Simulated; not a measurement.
Start from this file.

```
CELL_PARAMETERS angstrom
4.12061 0.00000 0.00000
0.00000 5.68796 0.00000
-0.71226 0.00000 6.46149
ATOMIC_POSITIONS crystal
Ca 0.00000 0.00000 0.00000
Y 0.50000 0.00000 0.50000
Ca 0.50000 0.50000 0.00000
Y 0.00000 0.50000 0.50000
```

### What crystal do these data define?

The material is CaY. It belongs to space group C2/m (No. 12) and has a base-centred monoclinic lattice. Cell content 2 Ca, 2 Y; Z = 2.

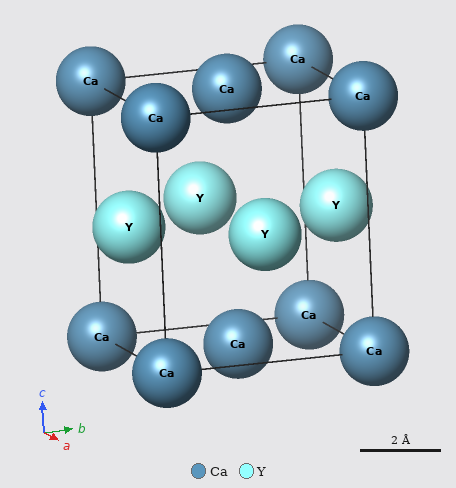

The figure gives a spheres-only picture of the atoms, viewed slightly off an axis. The edges of the conventional unit cell are marked. Colours: calcium blue, yttrium light teal.

Starting structure: a structure listed in the Materials Project. The cell was then strained or its atoms displaced on purpose. The program was used for an electronic-structure calculation on it.

Time and hardware: the PBE single point behind this (2 atoms in its input) took 13 s on one thread (processor not recorded). The program was a development build.
